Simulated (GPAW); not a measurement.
# Band structure of TlCl

TlCl (space group Fm3̄m, No. 225); a = 6.439 Å. The plot shows bands computed with LDA in GPAW (a plane-wave cutoff of 450 eV). Dots are the computed points. Zero is the top of the valence band.

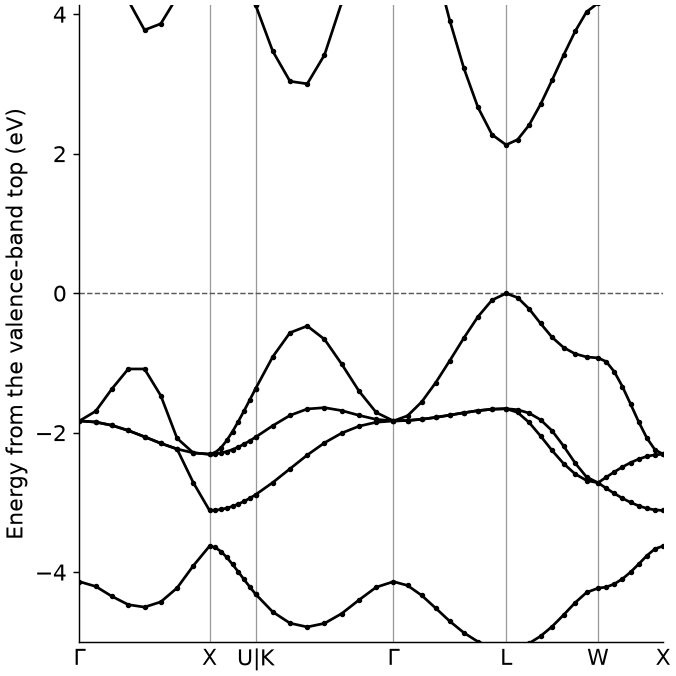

Both band edges lie at L on this path. The smallest gap on the path, 2.13 eV, is a vertical one to within 0.01 eV. The uppermost set of filled bands, three in number, spans 3.1 eV on these lines. LDA as a rule gives too small a gap, so the measured one is probably larger. Spin–orbit coupling is left out; with Tl in the crystal it would split and shift some of these bands, gaps included. TlCl normally takes another structure (Pm3̄m).

```
point  highest filled (eV)  lowest empty (eV)  difference (eV)
    Γ                −1.83               6.69             8.52
    X                −2.31               4.79             7.09
    U                −1.37               4.14             5.50
    K                −1.37               4.14             5.50
    L                 0.00               2.13             2.13
    W                −0.93               4.16             5.09
```

Some of these levels lie outside the frame of the plot.

Measured cost of this study's runs, whether or not they are used above (GPAW, LDA, TlCl, 2 atoms, cutoff 450 eV), all on 4 MPI ranks of Arm Neoverse V2, shared host:

| run | k-mesh | wall time |
| --- | --- | --- |
| SCF | 6×6×6 | 4.5 s |
| bands | – | 9 s |

Each time is that of one step. Some steps read the files of earlier runs, which need not all be listed here.
